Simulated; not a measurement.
# KBr: what the settings do to the optical spectrum

Settings are changed, step by step, from a base run on KBr.

Method: DFT, PBE, plane-wave PAW, default files, scalar-relativistic, independent-particle optical response without local fields.

**1. Starting point**

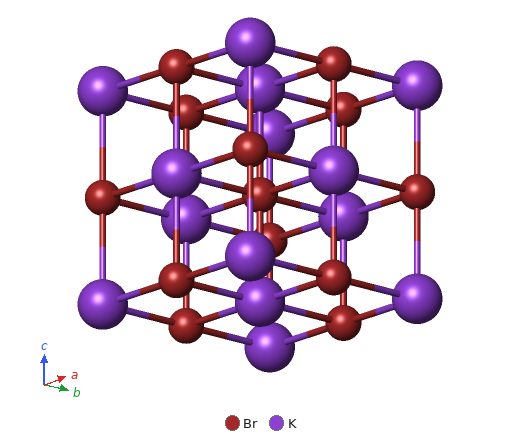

The starting structure, seen from a free direction (bromine red, potassium purple). This picture shows the conventional cell, with its axes. Some periodic images of atoms are drawn too.

**2. Spectrum**

With the density converged, the vertical transitions are summed over the zone.

File input.yaml:

```yaml
crystal:
  lattice:
    - [0.0, 3.3, 3.3]
    - [3.3, 0.0, 3.3]
    - [3.3, 3.3, 0.0]
  atoms:
    - { symbol: Br, position: [0.5, 0.5, 0.5] }
    - { symbol: K, position: [0.0, 0.0, 0.0] }
kpoints:
  mp_grid: { grid: [6, 6, 6] }
scf:
  occupations: { method: fixed }
hamiltonian:
  xc: pbe
  pseudopotentials: { kind: paw }
output:
  optics:
    e_range: [0, 40]
    de: 0.05
    sigma: 0.2
    nscf_kmesh: { grid: [8, 8, 8] }
    bands: auto
```

Command:

```bash
$ dft run input.yaml --threads 2 --pin off --max-ram 5120MiB --backend cpu --events-out ev --progress --plain --runs-dir out
```

Numbers of over 12 decimals in the logs are rounded to 6 here.

The program printed:

```text
[...]
Crystal: 2 atoms, lattice volume = 71.874 Å³
Basis set: ecut = 420 eV, 1411 PW (Γ)
Bands: 12, of which v1, the nominal top of the filled ones, is band 8 counted from 1 (7 counted from 0)
[...]
Space group: Fm-3m (ITA 225), of the structure as read, at distance tolerance 4.2e-5 Å
k-points: 16 of 216
[...]
preconditioner: auto → none  [insulator: Δε(μ)=4.426 eV  Ē_g=14.771 eV  n_scr=14 (ndim 8)  ℏωp=16.4 eV  f_vac=0.056  ε∞_Penn≈2.2]
[...]
SCF 1 converged in 10 iterations: F = -4324.496606 eV  dr2 = 4.06e-15
[...]
SCF converged after 10 iterations
Free energy (F): -4324.496606 eV
[...]
Fermi energy:    1.069191 eV
[...]
(head of the table of spectra)
# eps_inf(xx yy zz) = 2.822946 2.822946 2.822946
# eps_inf_bands = all
# eps_inf_summed_bands(xx yy zz) = 2.816762 2.816762 2.816762
# eps_inf_completed(xx yy zz) = 2.822946 2.822946 2.822946
# k_sum = mesh_cells
# eps2_relative_error = 0.0005
# eps_inf_relative_error = 0.0038
# f_sum_n_eff(xx yy zz) = 13.410687 13.410687 13.410687 of n_electrons = 16.000000
# f_sum_n_eff_momentum_only(xx yy zz) = 14.002980 14.002980 14.002980
# n_bands = 44
# n_bands_set_by = photon_energy
# valid_up_to_ev = 31.846581
# evaluated_top_ev = 64.100000
# all_electron_strengths = true
# band_completion = completed
# lanczos_steps = 6
# wanted_up_to_ev = 24.600000
# change_inside_cells = 0.0001 (estimated)
```

Elapsed: 11 s, on 2 threads of Intel Xeon Platinum 8375C at 2.90GHz (Ice Lake), shared host; peak memory 0.58 GiB.

This step gave:

```
electronic dielectric constant ε∞, mean over x, y and z (by symmetry where fewer were run) : 2.823
absorption onset, first axis (α over 10⁴ cm⁻¹, or the direct gap if that lies higher)      : 4.435 eV
main peak of Im epsilon, first axis                                                        : 9.237 eV
centre of weight of the strongest loss peak in the window                                  : 24.23 eV
least direct gap on the mesh                                                               : 4.435 eV
bands summed                                                                               : 44
spectra valid up to                                                                        : 31.85 eV
program's estimate of the k-sum error in Im epsilon                                        : 0.05 %
electrons in the f-sum                                                                     : 13.41
```

The Im ε, any direction has structure finer than the step of the table below, so its rows give means over 1 eV, whole bins alone (the curve runs from 0 to 29.3 eV). Peaks (eV: height): 7.1: 4.82, 9.2: 4.86, 14.9: 2.03, 20.8: 2.22, 22.2: 1.80.

The Im ε, any direction by photon energy; means over each step:

```csv
photon energy (eV),"Im ε, any direction"
3,0
4,0.0243
5,0.579
6,1.48
7,4.21
8,2.56
9,3.67
10,3.10
11,1.08
12,0.902
13,0.594
14,0.825
15,1.56
16,0.609
17,0.373
18,0.954
19,0.787
20,1.18
21,1.79
22,1.38
23,0.830
24,0.352
25,0.347
26,0.267
27,0.115
28,0.113
```

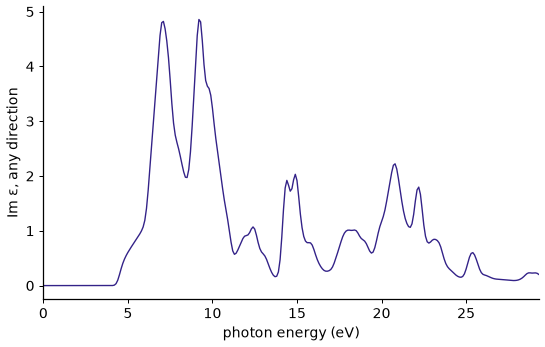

Im ε, any direction, plotted against photon energy.

**3. Spin-orbit coupling**

Spin-orbit coupling splits p, d and f bands, most on heavy atoms, and doubles the states to solve for.

This step: DFT, PBE, plane-wave PAW, default files, with spin-orbit coupling, independent-particle optical response without local fields.

input.yaml, the sections that differ from step 2:

```yaml
hamiltonian:
  xc: pbe
  pseudopotentials: { kind: paw_fr }
magnetization:
  noncollinear: true
  spin_orbit: true
output:
  optics:
    e_range: [0, 15]
    de: 0.05
    sigma: 0.2
    nscf_kmesh: { grid: [8, 8, 8] }
    bands: { spectra_wanted_up_to: 15 }
# crystal, kpoints, scf: as in step 2
```

The program printed:

```text
[...]
Crystal: 2 atoms, lattice volume = 71.874 Å³
Basis set: ecut = 420 eV, 1411 PW (Γ)
Bands: 24, of which v1, the nominal top of the filled ones, is band 16 counted from 1 (15 counted from 0)
[...]
k-points: 16 of 216
[...]
SCF 1 converged in 8 iterations: F = -4324.878861 eV  dr2 = 8.51e-12
[...]
SCF converged after 8 iterations
Magnetization: |M| = 0.0000 μB,  M = (+0.0000, +0.0000, +0.0000) μB
[...]
Free energy (F): -4324.878861 eV
[...]
Fermi energy:    1.229417 eV
[...]
(head of the table of spectra)
# eps_inf(xx yy zz) = 2.825846 2.825846 2.825846
# eps_inf_bands = all
# eps_inf_summed_bands(xx yy zz) = 2.809488 2.809488 2.809488
# eps_inf_completed(xx yy zz) = 2.825846 2.825846 2.825846
# k_sum = mesh_cells
# eps2_relative_error = 0.0022
# eps_inf_relative_error = 0.0043
# f_sum_n_eff(xx yy zz) = 12.904493 12.904493 12.904493 of n_electrons = 16.000000
# f_sum_n_eff_momentum_only(xx yy zz) = 13.449878 13.449878 13.449878
# n_bands = 59
# n_bands_set_by = photon_energy
# valid_up_to_ev = 22.509211
# evaluated_top_ev = 54.000000
# all_electron_strengths = true
# band_completion = completed
# lanczos_steps = 6
# wanted_up_to_ev = 15.000000
# change_inside_cells = 0.0004 (estimated)
```

Elapsed: 32 s, on 2 threads; peak memory 1 GiB.

Numbers from this step:

* electronic dielectric constant ε∞, mean over x, y and z (by symmetry where fewer were run): 2.826
* absorption onset, first axis (α over 10⁴ cm⁻¹, or the direct gap if that lies higher): 4.275 eV
* main peak of Im epsilon, first axis: 7.082 eV
* centre of weight of the strongest loss peak in the window: 11.75 eV
* least direct gap on the mesh: 4.275 eV
* bands summed: 59
* spectra valid up to: 22.51 eV
* program's estimate of the k-sum error in Im epsilon: 0.22 %
* electrons in the f-sum: 12.90

The runs together. Table of Im ε by photon energy; read off at these points:

```csv
photon energy (eV),base run,spin-orbit coupling
2.0,0,0
4.0,1.5e-4,0.00312
6.0,1.19,1.32
7.1,4.82,4.66
8.0,2.49,2.62
9.2,4.86,4.48
10.0,3.24,3.13
12.0,0.914,0.931
14.0,0.472,0.696
14.9,2.03,1.76
16.0,0.659,-
18.0,1.01,-
20.0,1.17,-
20.8,2.22,-
22.0,1.55,-
24.0,0.308,-
26.0,0.205,-
28.0,0.0966,-
```

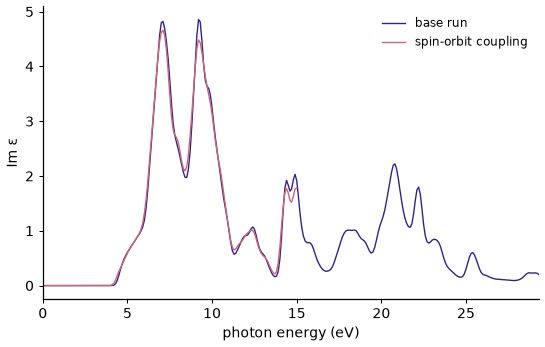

Im ε against photon energy.

ε∞ hardly moves (2.823 to 2.826), the least direct gap goes from 4.44 to 4.27 eV, the onset goes from 4.44 to 4.27 eV and the main peak, at 9.24 eV before, now lies at 7.08 eV (another peak of like height takes the lead), at 2.9 times the base run's time.

**4. One more variant**

In this try the input is made faulty on purpose, to show what that does.

This step: DFT, PBE, plane-wave PAW, default files, scalar-relativistic, independent-particle optical response without local fields.

input.yaml, the sections that differ from step 3:

```yaml
scf:
  occupations: { method: fixed }
  max_iter: 60
hamiltonian:
  xc: pbe
  pseudopotentials: { kind: paw }
output:
  optics:
    e_range: [0, 40]
    de: 1.0
    sigma: 0.05
    nscf_kmesh: { grid: [8, 8, 8] }
    bands: auto
# crystal, kpoints: as in step 3
# magnetization: removed
```

The program printed:

```text
[...]
Crystal: 2 atoms, lattice volume = 71.874 Å³
Basis set: ecut = 420 eV, 1411 PW (Γ)
Bands: 12, of which v1, the nominal top of the filled ones, is band 8 counted from 1 (7 counted from 0)
Symmetry: 48 space group operations
[...]
k-points: 16 of 216
[...]
SCF iter   1: F=—  HF=-4324.496678 eV  |F-HF|=—  |Δ(HF+E_count)|=         —  Δρ=1.66e-4  dr2=1.39e-5  ethr=1.77e-3  ⟨swp⟩=5.2  Hψ=1050  notcnv=0  defer=28
[...]
SCF iter  10: F=-4324.496606 eV  HF=-4324.496606 eV  |F-HF|=9.09e-13  |Δ(HF+E_count)|=  6.37e-12  Δρ=3.39e-9  dr2=4.06e-15  ethr=1.00e-12  ⟨swp⟩=4.4  Hψ=786  notcnv=0
SCF 1 converged in 10 iterations: F = -4324.496606 eV  dr2 = 4.06e-15
[...]
NSCF: frozen V_eff on 29 k-points
output.optics: what the bands over the 44 summed would add to eps1, eps2 and the energy-loss function is held between a lower and an upper bound (6 Lanczos steps). eps1, eps2 and their loss function (loss_summed_bands) are given on every row as the summed bands alone make them. Along an axis, on a row where the two bounds hold the loss function to about 1 % of the greater of itself and 0.5 % of |1/eps|, its cell (loss_completed) is given, with the completed eps1 and eps2 that it is formed of (a cell that is left empty reads nan in the table and null in the record). The two bounds hold it so along every axis on 30 of the 33 rows up to 32.000 eV; [rest of the remark cut]
SCF converged after 10 iterations
Free energy (F): -4324.496606 eV
[...]
Internal energy: -4324.496606 eV  (E = F + TS)
E sigma→0 (E₀):  -4324.496606 eV
Fermi energy:    1.069191 eV
[...]
--- Band table (eV; the first three rows and the last of 16) ---
  k-point 0: bands = [... 4 lower, -10.1842, 1.0692, 1.0692, 1.0692, 5.5046, 8.6735, 8.6735, 8.6735]
  k-point 1: bands = [... 4 lower, -10.1156, 0.7039, 0.9805, 0.9805, 6.1606, 8.5337, 8.9963, 8.9963]
  k-point 2: bands = [... 4 lower, -9.9925, 0.1313, 0.8141, 0.8141, 7.2682, 8.7875, 9.8578, 9.8578]
  k-point 15: bands = [... 4 lower, -10.1192, 0.3625, 0.5930, 0.6214, 7.6652, 8.9938, 9.3620, 10.2985]
```

Run time: 11 s. Hardware: 2 threads; peak memory 0.7 GiB; 19 s of CPU time.

Reading the cycles: dr2 is the Hartree energy of the density residual (eV), the measure of convergence; HF is the Harris–Foulkes estimate of the energy, which meets the free energy F at convergence.

The run finished. A setting was moved off its sound value on purpose, so it serves as a test and not as the result.

The fault put into the input: rows far coarser than the lines (output.optics.de = 1.0 and output.optics.sigma = 0.05).

The base run's input doesn't have this fault.

ε∞ stays at 2.82, the least direct gap stays at 4.44 eV, the main peak, at 9.24 eV before, now lies at 7.11 eV and the centre of weight of the strongest loss peak goes from 24.2 to 24.7 eV, at about the same cost. The lines are 0.05 eV wide here and 0.2 eV there, which moves peaks by itself.

The runs together. Table of Im ε by photon energy; read off at these points:

```csv
photon energy (eV),sound run,this run
4.0,1.5e-4,0
6.0,1.19,1.11
7.0,4.80,5.12
7.1,4.82,4.87
8.0,2.49,2.56
9.0,4.05,3.91
9.2,4.86,3.79
10.0,3.24,3.29
12.0,0.914,0.921
14.0,0.472,0.159
14.9,2.03,2.00
16.0,0.659,0.659
18.0,1.01,1.03
20.0,1.17,1.17
20.8,2.22,1.76
22.0,1.55,1.57
24.0,0.308,0.299
26.0,0.205,0.192
28.0,0.0966,0.0929
```

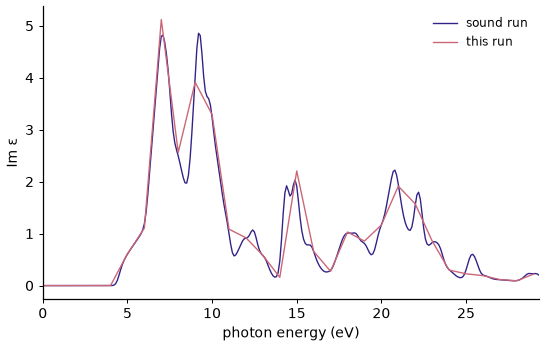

Im ε, plotted against photon energy.

**5. Functional LDA**

The cell stays as it is, so only the potential changes with the functional.

This step: DFT, LDA, plane-wave PAW, default files, scalar-relativistic, independent-particle optical response without local fields.

input.yaml, the sections that differ from step 4:

```yaml
scf:
  occupations: { method: fixed }
hamiltonian:
  xc: lda
  pseudopotentials: { kind: paw }
output:
  optics:
    e_range: [0, 40]
    de: 0.05
    sigma: 0.2
    nscf_kmesh: { grid: [8, 8, 8] }
    bands: auto
# crystal, kpoints: as in step 4
```

The program printed:

```text
[...]
Crystal: 2 atoms, lattice volume = 71.874 Å³
Basis set: ecut = 420 eV, 1411 PW (Γ)
Bands: 12, of which v1, the nominal top of the filled ones, is band 8 counted from 1 (7 counted from 0)
[...]
k-points: 16 of 216
[...]
SCF 1 converged in 9 iterations: F = -4193.596834 eV  dr2 = 2.71e-13
[...]
SCF converged after 9 iterations
Free energy (F): -4193.596834 eV
[...]
Fermi energy:    0.787098 eV
[...]
(head of the table of spectra)
# eps_inf(xx yy zz) = 2.954030 2.954030 2.954030
# eps_inf_bands = all
# eps_inf_summed_bands(xx yy zz) = 2.947699 2.947699 2.947699
# eps_inf_completed(xx yy zz) = 2.954030 2.954030 2.954030
# k_sum = mesh_cells
# eps2_relative_error = 0.0005
# eps_inf_relative_error = 0.0038
# f_sum_n_eff(xx yy zz) = 13.374600 13.374600 13.374600 of n_electrons = 16.000000
# f_sum_n_eff_momentum_only(xx yy zz) = 14.017426 14.017426 14.017426
# n_bands = 44
# n_bands_set_by = photon_energy
# valid_up_to_ev = 31.603876
# evaluated_top_ev = 63.500000
# all_electron_strengths = true
# band_completion = completed
# lanczos_steps = 6
# wanted_up_to_ev = 24.300000
# change_inside_cells = 0.0001 (estimated)
```

Elapsed: 9 s, on 2 threads; peak memory 0.6 GiB.

Read-outs, printed or worked out from the files:

```
electronic dielectric constant ε∞, mean over x, y and z (by symmetry where fewer were run) : 2.954
absorption onset, first axis (α over 10⁴ cm⁻¹, or the direct gap if that lies higher)      : 4.031 eV
main peak of Im epsilon, first axis                                                        : 6.740 eV
centre of weight of the strongest loss peak in the window                                  : 23.94 eV
least direct gap on the mesh                                                               : 4.031 eV
bands summed                                                                               : 44
spectra valid up to                                                                        : 31.60 eV
program's estimate of the k-sum error in Im epsilon                                        : 0.05 %
electrons in the f-sum                                                                     : 13.37
```

The runs together. Im ε against photon energy; read off at these points:

```csv
photon energy (eV),base run,functional LDA
2.0,0,0
4.0,1.5e-4,0.112
6.0,1.19,2.28
6.7,3.75,5.02
7.1,4.82,4.32
8.0,2.49,2.07
9.0,4.05,4.87
9.2,4.86,4.38
10.0,3.24,2.64
12.0,0.914,0.928
14.0,0.472,0.650
14.9,2.03,1.99
16.0,0.659,0.609
18.0,1.01,1.09
20.0,1.17,1.62
20.8,2.22,1.61
22.0,1.55,1.80
24.0,0.308,0.205
26.0,0.205,0.190
28.0,0.0966,0.128
```

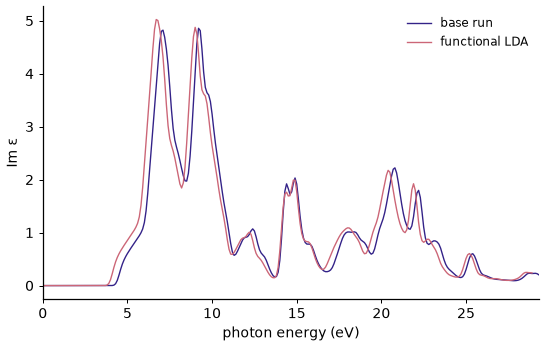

Im ε, plotted against photon energy.

ε∞ goes from 2.82 to 2.95, the least direct gap goes from 4.44 to 4.03 eV, the onset goes from 4.44 to 4.03 eV and the main peak, at 9.24 eV before, now lies at 6.74 eV (another peak of like height takes the lead), at about the same cost.

**6. Line width, 0.3 eV**

Only the lines' width or shape changes, not the transitions.

This step: DFT, PBE, plane-wave PAW, default files, scalar-relativistic, independent-particle optical response without local fields.

input.yaml: that of step 5 with these lines changed.

```diff
@@ -13,3 +13,3 @@
 hamiltonian:
-  xc: lda
+  xc: pbe
   pseudopotentials: { kind: paw }
@@ -19,3 +19,3 @@
     de: 0.05
-    sigma: 0.2
+    sigma: 0.3
     nscf_kmesh: { grid: [8, 8, 8] }
```

The program printed:

```text
[...]
Crystal: 2 atoms, lattice volume = 71.874 Å³
Basis set: ecut = 420 eV, 1411 PW (Γ)
Bands: 12, of which v1, the nominal top of the filled ones, is band 8 counted from 1 (7 counted from 0)
[...]
k-points: 16 of 216
[...]
SCF 1 converged in 10 iterations: F = -4324.496606 eV  dr2 = 4.06e-15
[...]
SCF converged after 10 iterations
Free energy (F): -4324.496606 eV
[...]
Fermi energy:    1.069191 eV
[...]
(head of the table of spectra)
# eps_inf(xx yy zz) = 2.823501 2.823501 2.823501
# eps_inf_bands = all
# eps_inf_summed_bands(xx yy zz) = 2.817774 2.817774 2.817774
# eps_inf_completed(xx yy zz) = 2.823501 2.823501 2.823501
# k_sum = mesh_cells
# eps2_relative_error = 0.0015
# eps_inf_relative_error = 0.0037
# f_sum_n_eff(xx yy zz) = 13.446203 13.446203 13.446203 of n_electrons = 16.000000
# f_sum_n_eff_momentum_only(xx yy zz) = 14.037625 14.037625 14.037625
# n_bands = 46
# n_bands_set_by = photon_energy
# valid_up_to_ev = 32.874355
# evaluated_top_ev = 66.650000
# all_electron_strengths = true
# band_completion = completed
# lanczos_steps = 6
# wanted_up_to_ev = 24.600000
# change_inside_cells = 0.0001 (estimated)
```

Run time: 6.9 s. Hardware: 2 threads; peak memory 0.56 GiB.

Numbers from this step:

| Item | Value |
| --- | --- |
| electronic dielectric constant ε∞, mean over x, y and z (by symmetry where fewer were run) | 2.824 |
| absorption onset, first axis (α over 10⁴ cm⁻¹, or the direct gap if that lies higher) | 4.435 eV |
| main peak of Im epsilon, first axis | 7.088 eV |
| centre of weight of the strongest loss peak in the window | 24.23 eV |
| least direct gap on the mesh | 4.435 eV |
| bands summed | 46 |
| spectra valid up to | 32.87 eV |
| program's estimate of the k-sum error in Im epsilon | 0.15 % |
| electrons in the f-sum | 13.45 |

[end of part 1 of 2]

[Logs are printed without paths, hosts, clocks, repeated set-up lines and the standing remarks that a program may print on its own settings, such as how far it seeks lower states.]

[Hosts, paths, dates, database ids (printed as entryN), source tags and the programs' standing remarks are cut or masked in the printed files.]
